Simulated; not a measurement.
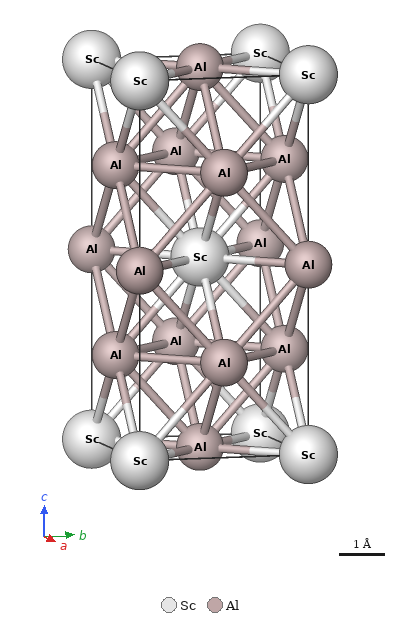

Figure 1. The starting structure (ball-and-stick view of the cell 2 times as large as that of the calculation, set on its symmetry axes, seen slightly off an axis). Near neighbours in the crystal (not all of them lie inside the picture): Sc has 12 Al at 2.78 to 2.91 Å; Al has 8 Al at 2.78 to 2.91 Å and 4 Sc at 2.78 to 2.91 Å.

## Geometry relaxation, with input and output: ScAl3 (part 1 of 2)

ScAl3 (I4/mmm, 4 atoms in the cell), computed with DFT PBEsol, scalar-relativistic, plane waves, PAW, no spin polarisation.

The structure derives from a Materials Project entry. It belongs to a series of runs on one base structure; here: relaxed at 11 GPa.

## Input
```yaml
crystal:
  lattice:
    - [-1.9640050538, 1.9640050538, 4.2874559558]
    - [1.9640050538, -1.9640050538, 4.2874559558]
    - [1.9640050538, 1.9640050538, -4.2874559558]
  atoms:
    - { symbol: Sc, position: [0.0, 0.0, 0.0] }
    - { symbol: Al, position: [0.75, 0.25, 0.5] }
    - { symbol: Al, position: [0.25, 0.75, 0.5] }
    - { symbol: Al, position: [0.5, 0.5, 0.0] }
basis:
  ecutwfc: 420
kpoints:
  mp_grid: { grid: [16, 16, 16] }
hamiltonian:
  xc: pbesol
scf:
  occupations: { method: fermi_dirac, width: 0.15 }
output:
  forces: true
  stress: true
  eigenvalues: true
  write_density: true
  write_potential: true
  elf: true
  volumetric_format: npy
relax:
  adjacent_minimum: "off"
  f_tol: 0.001
  max_steps: 60
  cell: { stress_tol: 0.02, p_target: 11.0 }
```

Run on 1 thread of AMD EPYC (Zen 3), 32 GiB of memory available, shared host.

Run as:
```bash
dft run input.yaml --threads 1 --pin off --max-ram 3072MiB --backend cpu --events-out ev --progress --plain --runs-dir out
```

## Log
```
band count auto-derived: 15 (N_el = 20.0; filled up to band 10; 14 by the electrons, moments and atoms)
Engine: dft, x86_64-unknown-linux-gnu
Pseudopotentials: kind: paw
Pseudopotential: Sc, paw, valence charge 11, recommended cutoff 420 eV (normal), Sc.paw
Pseudopotential: Al, paw, valence charge 3, recommended cutoff 420 eV (normal), Al.paw
Functional definition: PBEsol
  exchange = pbesol_x
  correlation = pbesol_c
Crystal: 4 atoms, lattice volume = 66.152 Å³
Basis set: ecut = 420 eV, 1323 PW (Γ), exchange–correlation on 72×72×72 points (8 copies of the dense FFT grid, shifted against one another)
Bands: 15, of which v1, the nominal top of the filled ones, is band 10 counted from 1 (9 counted from 0)
Symmetry: 16 space group operations
Space group: I4/mmm (ITA 139), of the structure as read, at distance tolerance 4.0e-5 Å
k-points: 349 of 4096
Non-local potential: Sc, projectors of the file, l = 0: 3, l = 1: 2, l = 2: 3, l = 3: 1
Non-local potential: Al, projectors of the file, l = 0: 2, l = 1: 2, l = 2: 1
PAW form: soft (Blöchl's): semilocal exchange-correlation on the pseudo side does not see the compensation charge
PAW frozen core: Sc, regenerated for the run's functional, and the local potential with it (the file was generated under x = pbe(κ = 0.804, μ = 0.2195149727645171), c = pbe(β = 0.06672455060314922))
PAW frozen core: Al, regenerated for the run's functional, and the local potential with it (the file was generated under x = pbe(κ = 0.804, μ = 0.2195149727645171), c = pbe(β = 0.06672455060314922))
PAW one-centre angular grid: Sc, 590 points (default); XC on 64 Gauss nodes
PAW one-centre angular grid: Al, 110 points (default); XC on 64 Gauss nodes
Initial density: superposition of atomic densities (neutral atoms: chi_scale 0, normalization atom), corrected by the library's trained network
Initial wavefunctions: pseudopotential atomic-orbital guess
Functional: x = pbesol(κ = 0.804, μ = 0.12345679012345678), c = pbesol(β = 0.046)
SCF iter   1: F=—  HF=-3686.548992 eV  |F-HF|=—  |Δ(HF+E_count)|=         —  Δρ=3.96e-3  dr2=1.41e-2  ethr=1.77e-3  ⟨swp⟩=5.3  Hψ=30345  notcnv=0
preconditioner: auto → Kerker (q_TF=auto, 2.235 Å⁻¹)  [metal: Δε(μ)=0.004 eV  Ē_g=5.943 eV  σ=0.150 eV  W_gap=0.01  n_scr=10 (ndim 8)  ℏωp=15.8 eV  f_vac=0.000  D(μ)=2.03/eV (n_scr^D=14)]
SCF iter   2: F=—  HF=-3686.545339 eV  |F-HF|=—  |Δ(HF+E_count)|=   3.65e-3  Δρ=1.58e-3  dr2=2.97e-3  ethr=7.07e-5  ⟨swp⟩=1.8  Hψ=10193  notcnv=0
SCF iter   3: F=—  HF=-3686.544601 eV  |F-HF|=—  |Δ(HF+E_count)|=   7.38e-4  Δρ=6.37e-4  dr2=5.45e-4  ethr=1.48e-5  ⟨swp⟩=2.0  Hψ=6699  notcnv=0
SCF iter   4: F=—  HF=-3686.544437 eV  |F-HF|=—  |Δ(HF+E_count)|=   1.64e-4  Δρ=6.84e-5  dr2=3.68e-6  ethr=2.72e-6  ⟨swp⟩=2.0  Hψ=7027  notcnv=0
SCF iter   5: F=—  HF=-3686.544448 eV  |F-HF|=—  |Δ(HF+E_count)|=   1.05e-5  Δρ=1.58e-5  dr2=1.78e-7  ethr=1.84e-8  ⟨swp⟩=2.3  Hψ=7447  notcnv=0
SCF iter   6: F=-3686.544448 eV  HF=-3686.544448 eV  |F-HF|=4.27e-9  |Δ(HF+E_count)|=   2.94e-8  Δρ=2.58e-6  dr2=5.63e-9  ethr=5.00e-10  ⟨swp⟩=7.3  Hψ=31191  notcnv=0
SCF 1 converged in 6 iterations: F = -3686.544448 eV  dr2 = 5.63e-9
  greatest PAW one-centre occupation: 0.998 electrons in one spin orbital (limit 2), on the Sc atom at site 0 (counted from 0), in its partial waves of l = 0
relax step   1: F+E_penalty+E_count = -3686.54444769 eV  Δ(F+E_penalty+E_count) = +0.000e0 eV  max|allowed force component| = 1.735e-17 eV/Å  Δτ_max = 0.0000 Å  P = +4.999 GPa  Ω = 66.152 Å³  (6 SCF iters, dr2 threshold 1.00e-7 eV, accepted)
Crystal: 4 atoms, lattice volume = 59.833 Å³
Basis set: ecut = 420 eV, 1153 PW (Γ), exchange–correlation on 72×72×72 points (8 copies of the dense FFT grid, shifted against one another)
Initial density: handed on by an earlier stage of this run
Initial wavefunctions: those handed on with the density
iter 1 solved again at ethr=1.12e-4 eV; its pass at ethr=3.10e-3 eV (dr2=2.24e-2 eV) is discarded
SCF iter   1: F=—  HF=-3686.121113 eV  |F-HF|=—  |Δ(HF+E_count)|=         —  Δρ=4.11e-3  dr2=2.24e-2  ethr=1.12e-4  ⟨swp⟩=1.0  Hψ=38078  notcnv=0
preconditioner: auto → Kerker (q_TF=auto, 2.273 Å⁻¹)  [metal: Δε(μ)=0.002 eV  Ē_g=6.263 eV  σ=0.150 eV  W_gap=0.00  n_scr=10 (ndim 8)  ℏωp=16.6 eV  f_vac=0.000  D(μ)=2.03/eV (n_scr^D=14)]
SCF iter   2: F=—  HF=-3686.114867 eV  |F-HF|=—  |Δ(HF+E_count)|=   6.25e-3  Δρ=2.00e-3  dr2=4.56e-3  ethr=1.12e-4  ⟨swp⟩=2.1  Hψ=6011  notcnv=0
SCF iter   3: F=—  HF=-3686.112560 eV  |F-HF|=—  |Δ(HF+E_count)|=   2.31e-3  Δρ=7.39e-4  dr2=5.84e-4  ethr=2.28e-5  ⟨swp⟩=1.9  Hψ=6971  notcnv=0
SCF iter   4: F=—  HF=-3686.112327 eV  |F-HF|=—  |Δ(HF+E_count)|=   2.33e-4  Δρ=1.69e-4  dr2=1.81e-5  ethr=2.92e-6  ⟨swp⟩=2.2  Hψ=7055  notcnv=0
SCF iter   5: F=—  HF=-3686.112325 eV  |F-HF|=—  |Δ(HF+E_count)|=   1.91e-6  Δρ=1.57e-5  dr2=1.03e-7  ethr=2.00e-9  ⟨swp⟩=6.4  Hψ=35227  notcnv=0
SCF iter   6: F=-3686.112325 eV  HF=-3686.112325 eV  |F-HF|=4.59e-9  |Δ(HF+E_count)|=   4.71e-9  Δρ=3.07e-6  dr2=5.84e-9  ethr=5.15e-10  ⟨swp⟩=4.7  Hψ=25554  notcnv=0
SCF 2 converged in 6 iterations: F = -3686.112325 eV  dr2 = 5.84e-9
relax step   2: F+E_penalty+E_count = -3686.11232519 eV  Δ(F+E_penalty+E_count) = +4.321e-1 eV  max|allowed force component| = 1.301e-18 eV/Å  Δτ_max = 0.0000 Å  P = +17.906 GPa  Ω = 59.833 Å³  energy of the carried Pulay correction = +2.086e-3 eV  (6 SCF iters, dr2 threshold 4.00e-7 eV, rejected (line search))
Crystal: 4 atoms, lattice volume = 63.069 Å³
Basis set: ecut = 420 eV, 1251 PW (Γ), exchange–correlation on 72×72×72 points (8 copies of the dense FFT grid, shifted against one another)
iter 1 solved again at ethr=3.63e-5 eV; its pass at ethr=3.10e-3 eV (dr2=7.26e-3 eV) is discarded
SCF iter   1: F=—  HF=-3686.400267 eV  |F-HF|=—  |Δ(HF+E_count)|=         —  Δρ=2.27e-3  dr2=7.26e-3  ethr=3.63e-5  ⟨swp⟩=1.0  Hψ=36679  notcnv=0
preconditioner: auto → Kerker (q_TF=auto, 2.253 Å⁻¹)  [metal: Δε(μ)=0.007 eV  Ē_g=6.121 eV  σ=0.150 eV  W_gap=0.01  n_scr=10 (ndim 8)  ℏωp=16.2 eV  f_vac=0.000  D(μ)=2.01/eV (n_scr^D=14)]
SCF iter   2: F=—  HF=-3686.398333 eV  |F-HF|=—  |Δ(HF+E_count)|=   1.93e-3  Δρ=1.10e-3  dr2=1.45e-3  ethr=3.63e-5  ⟨swp⟩=2.0  Hψ=5972  notcnv=0
SCF iter   3: F=—  HF=-3686.397632 eV  |F-HF|=—  |Δ(HF+E_count)|=   7.02e-4  Δρ=4.09e-4  dr2=1.84e-4  ethr=7.25e-6  ⟨swp⟩=1.8  Hψ=6834  notcnv=0
SCF iter   4: F=—  HF=-3686.397557 eV  |F-HF|=—  |Δ(HF+E_count)|=   7.40e-5  Δρ=9.17e-5  dr2=5.86e-6  ethr=9.22e-7  ⟨swp⟩=2.3  Hψ=7054  notcnv=0
SCF iter   5: F=—  HF=-3686.397566 eV  |F-HF|=—  |Δ(HF+E_count)|=   8.13e-6  Δρ=1.00e-5  dr2=4.34e-8  ethr=2.93e-8  ⟨swp⟩=2.8  Hψ=8671  notcnv=0
SCF iter   6: F=—  HF=-3686.397565 eV  |F-HF|=—  |Δ(HF+E_count)|=   2.72e-7  Δρ=1.21e-6  dr2=7.48e-10  ethr=2.17e-10  ⟨swp⟩=2.8  Hψ=8939  notcnv=0
SCF iter   7: F=—  HF=-3686.397565 eV  |F-HF|=—  |Δ(HF+E_count)|=  1.68e-10  Δρ=3.14e-7  dr2=1.00e-10  ethr=3.74e-12  ⟨swp⟩=2.7  Hψ=9018  notcnv=0
SCF iter   8: F=-3686.397565 eV  HF=-3686.397565 eV  |F-HF|=4.55e-13  |Δ(HF+E_count)|=  2.18e-11  Δρ=2.67e-8  dr2=3.61e-13  ethr=1.00e-12  ⟨swp⟩=3.8  Hψ=20525  notcnv=0
SCF 3 converged in 8 iterations: F = -3686.397565 eV  dr2 = 3.61e-13
relax step   3: F+E_penalty+E_count = -3686.39756534 eV  Δ(F+E_penalty+E_count) = +1.469e-1 eV  max|allowed force component| = 1.431e-17 eV/Å  Δτ_max = 0.0000 Å  P = +10.578 GPa  Ω = 63.069 Å³  energy of the carried Pulay correction = +9.934e-4 eV  (8 SCF iters, accepted)
Crystal: 4 atoms, lattice volume = 62.865 Å³
iter 1 solved again at ethr=1.39e-7 eV; its pass at ethr=3.10e-3 eV (dr2=2.77e-5 eV) is discarded
SCF iter   1: F=—  HF=-3686.383855 eV  |F-HF|=—  |Δ(HF+E_count)|=         —  Δρ=1.39e-4  dr2=2.98e-5  ethr=1.39e-7  ⟨swp⟩=2.0  Hψ=32121  notcnv=0
preconditioner: auto → Kerker (q_TF=auto, 2.254 Å⁻¹)  [metal: Δε(μ)=0.012 eV  Ē_g=6.112 eV  σ=0.150 eV  W_gap=0.02  n_scr=10 (ndim 8)  ℏωp=16.2 eV  f_vac=0.000  D(μ)=2.02/eV (n_scr^D=14)]
SCF iter   2: F=—  HF=-3686.383858 eV  |F-HF|=—  |Δ(HF+E_count)|=   3.63e-6  Δρ=6.60e-5  dr2=5.82e-6  ethr=1.39e-7  ⟨swp⟩=2.1  Hψ=6143  notcnv=0
SCF iter   3: F=—  HF=-3686.383856 eV  |F-HF|=—  |Δ(HF+E_count)|=   2.73e-6  Δρ=2.52e-5  dr2=7.93e-7  ethr=2.91e-8  ⟨swp⟩=2.0  Hψ=7001  notcnv=0
SCF iter   4: F=-3686.383855 eV  HF=-3686.383855 eV  |F-HF|=1.60e-8  |Δ(HF+E_count)|=   3.08e-7  Δρ=5.86e-6  dr2=2.39e-8  ethr=2.00e-9  ⟨swp⟩=7.3  Hψ=26780  notcnv=0
SCF 4 converged in 4 iterations: F = -3686.383855 eV  dr2 = 2.39e-8
relax step   4: F+E_penalty+E_count = -3686.38385531 eV  Δ(F+E_penalty+E_count) = +1.371e-2 eV  max|allowed force component| = 5.204e-18 eV/Å  Δτ_max = 0.0000 Å  P = +10.996 GPa  Ω = 62.865 Å³  energy of the carried Pulay correction = +1.061e-3 eV  (4 SCF iters, dr2 threshold 4.00e-7 eV, accepted)
Initial wavefunctions: pseudopotential atomic-orbital guess (no wavefunctions were taken with the density)
iter 1 solved again at ethr=3.07e-8 eV; its pass at ethr=3.10e-3 eV (dr2=6.14e-6 eV) is discarded
SCF iter   1: F=—  HF=-3686.383032 eV  |F-HF|=—  |Δ(HF+E_count)|=         —  Δρ=4.70e-5  dr2=1.83e-7  ethr=3.07e-8  ⟨swp⟩=2.5  Hψ=42728  notcnv=0
preconditioner: auto → Kerker (q_TF=auto, 2.254 Å⁻¹)  [metal: Δε(μ)=0.012 eV  Ē_g=6.113 eV  σ=0.150 eV  W_gap=0.02  n_scr=10 (ndim 8)  ℏωp=16.2 eV  f_vac=0.000  D(μ)=2.02/eV (n_scr^D=14)]
SCF iter   2: F=—  HF=-3686.383043 eV  |F-HF|=—  |Δ(HF+E_count)|=   1.13e-5  Δρ=2.50e-5  dr2=6.72e-8  ethr=9.15e-10  ⟨swp⟩=2.0  Hψ=8763  notcnv=0
SCF iter   3: F=—  HF=-3686.383043 eV  |F-HF|=—  |Δ(HF+E_count)|=   6.27e-8  Δρ=2.87e-6  dr2=4.28e-9  ethr=3.36e-10  ⟨swp⟩=2.6  Hψ=7866  notcnv=0
SCF iter   4: F=—  HF=-3686.383043 eV  |F-HF|=—  |Δ(HF+E_count)|=  6.85e-10  Δρ=5.44e-7  dr2=1.65e-10  ethr=2.14e-11  ⟨swp⟩=2.4  Hψ=8634  notcnv=0
SCF iter   5: F=-3686.383043 eV  HF=-3686.383043 eV  |F-HF|=1.36e-12  |Δ(HF+E_count)|=  4.09e-12  Δρ=8.16e-8  dr2=3.42e-12  ethr=1.00e-12  ⟨swp⟩=3.1  Hψ=21469  notcnv=0
SCF 5 converged in 5 iterations: F = -3686.383043 eV  dr2 = 3.42e-12
relax step   5: F+E_penalty+E_count = -3686.38304338 eV  Δ(F+E_penalty+E_count) = +8.119e-4 eV  max|allowed force component| = 5.204e-18 eV/Å  Δτ_max = 0.0000 Å  P = +10.972 GPa  Ω = 62.865 Å³  stress off target by 3.52e-2 GPa  SCF on the basis re-selected at this cell (its energy is not comparable with the rows above)  (5 SCF iters)
basis re-selected at this cell: Δ(F+E_penalty+E_count) = +8.119e-4 eV, ΔP = -0.024 GPa vs the last step (what re-selecting the basis moved, of the pressure what is left beyond the Pulay correction that the steps carried, after the strain that the cell walked since its last selection, with what the two solves' SCF thresholds leave and, on support functions, any second-order correction that the steps lacked; it is no measure of the basis error at this ecutwfc). This SCF's stress stands 3.52e-2 GPa from its target on what of the cell is left free (relax.cell.stress_tol is 2.00e-2 GPa) and its largest allowed force component is 5.20e-18 eV/Å (relax.f_tol is 1.00e-3 eV/Å): not within both, so this SCF does not close the relaxation
Crystal: 4 atoms, lattice volume = 62.851 Å³
iter 1 solved again at ethr=5.02e-10 eV; its pass at ethr=3.10e-3 eV (dr2=1.00e-7 eV) is discarded
SCF iter   1: F=—  HF=-3686.382090 eV  |F-HF|=—  |Δ(HF+E_count)|=         —  Δρ=9.14e-6  dr2=1.08e-7  ethr=5.02e-10  ⟨swp⟩=2.0  Hψ=32116  notcnv=0
preconditioner: auto → Kerker (q_TF=auto, 2.254 Å⁻¹)  [metal: Δε(μ)=0.011 eV  Ē_g=6.114 eV  σ=0.150 eV  W_gap=0.02  n_scr=10 (ndim 8)  ℏωp=16.2 eV  f_vac=0.000  D(μ)=2.02/eV (n_scr^D=14)]
SCF iter   2: F=—  HF=-3686.382101 eV  |F-HF|=—  |Δ(HF+E_count)|=   1.13e-5  Δρ=4.56e-6  dr2=2.15e-8  ethr=5.02e-10  ⟨swp⟩=2.3  Hψ=6552  notcnv=0
SCF iter   3: F=-3686.382101 eV  HF=-3686.382101 eV  |F-HF|=2.21e-9  |Δ(HF+E_count)|=   1.08e-8  Δρ=1.70e-6  dr2=3.02e-9  ethr=1.55e-11  ⟨swp⟩=4.6  Hψ=24473  notcnv=0
SCF 6 converged in 3 iterations: F = -3686.382101 eV  dr2 = 3.02e-9
relax step   6: F+E_penalty+E_count = -3686.38210103 eV  Δ(F+E_penalty+E_count) = +9.423e-4 eV  max|allowed force component| = 5.204e-18 eV/Å  Δτ_max = 0.0000 Å  P = +11.000 GPa  Ω = 62.851 Å³  energy of the carried Pulay correction = +4.778e-6 eV  (3 SCF iters, dr2 threshold 3.11e-9 eV, accepted)
iter 1 solved again at ethr=3.08e-8 eV; its pass at ethr=3.10e-3 eV (dr2=6.15e-6 eV) is discarded
SCF iter   1: F=—  HF=-3686.382085 eV  |F-HF|=—  |Δ(HF+E_count)|=         —  Δρ=1.77e-6  dr2=3.19e-9  ethr=3.08e-8  ⟨swp⟩=2.5  Hψ=42729  notcnv=0
SCF iter   2: F=—  HF=-3686.382096 eV  |F-HF|=—  |Δ(HF+E_count)|=   1.06e-5  Δρ=1.11e-6  dr2=9.98e-10  ethr=1.59e-11  ⟨swp⟩=2.0  Hψ=7889  notcnv=0
SCF iter   3: F=—  HF=-3686.382096 eV  |F-HF|=—  |Δ(HF+E_count)|=  4.14e-10  Δρ=3.55e-7  dr2=1.13e-10  ethr=4.99e-12  ⟨swp⟩=2.0  Hψ=7707  notcnv=0
SCF iter   4: F=-3686.382096 eV  HF=-3686.382096 eV  |F-HF|=9.09e-13  |Δ(HF+E_count)|=  4.09e-11  Δρ=6.75e-8  dr2=1.80e-12  ethr=1.00e-12  ⟨swp⟩=3.6  Hψ=21320  notcnv=0
SCF 7 converged in 4 iterations: F = -3686.382096 eV  dr2 = 1.80e-12
relax step   7: F+E_penalty+E_count = -3686.38209580 eV  Δ(F+E_penalty+E_count) = +5.233e-6 eV  max|allowed force component| = 5.204e-18 eV/Å  Δτ_max = 0.0000 Å  P = +11.000 GPa  Ω = 62.851 Å³  stress off target by 4.69e-4 GPa  SCF on the basis re-selected at this cell (its energy is not comparable with the rows above)  (4 SCF iters)
```

Time and hardware: the PBEsol cell relaxation behind this (4 atoms in its input) took 2.7 min of wall time on one thread of AMD EPYC 7R43 (Zen 3). The machine was shared, so the time is rough. The program was a development build.
